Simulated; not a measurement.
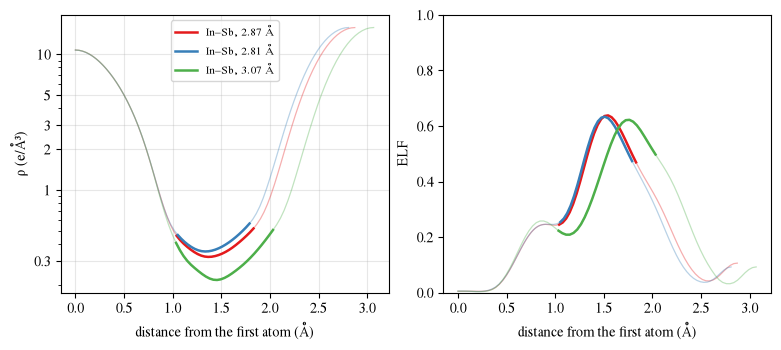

Figure 1: NaIn2Sb2 (slab). Valence electron density and ELF along straight lines between neighbouring atoms. Thin, pale parts lie inside the atomic spheres.

A point of a scan over the structure, not its minimum; PAW files of the earlier set (soft_1); the program warned that a starting moment wasn't kept; spin-polarised, but the moments vanished.

Level of theory: DFT PBE, scalar-relativistic, plane waves, PAW.

The density is the valence pseudo-density of a PAW calculation; it isn't the true density close to the nuclei.

Question: What can be read from the curves?

Answer: In–Sb (2.87 Å): the density is about 0.33 e/Å³ at the midpoint; the ELF is about 0.60 at the midpoint.
In–Sb (2.81 Å): ρ at the midpoint is about 0.36 e/Å³; the ELF is about 0.60 at the midpoint.
In–Sb (3.07 Å): ρ at the midpoint is about 0.23 e/Å³; the ELF is about 0.50 at the midpoint.

Time and hardware: the PBE single point behind this (5 atoms in its input) took 27 s (wall time) on 2 threads of Intel Xeon 6975P-C (Granite Rapids), with a peak memory of 0.81 GiB. The host was shared, so the time is rough. The program was a development build.
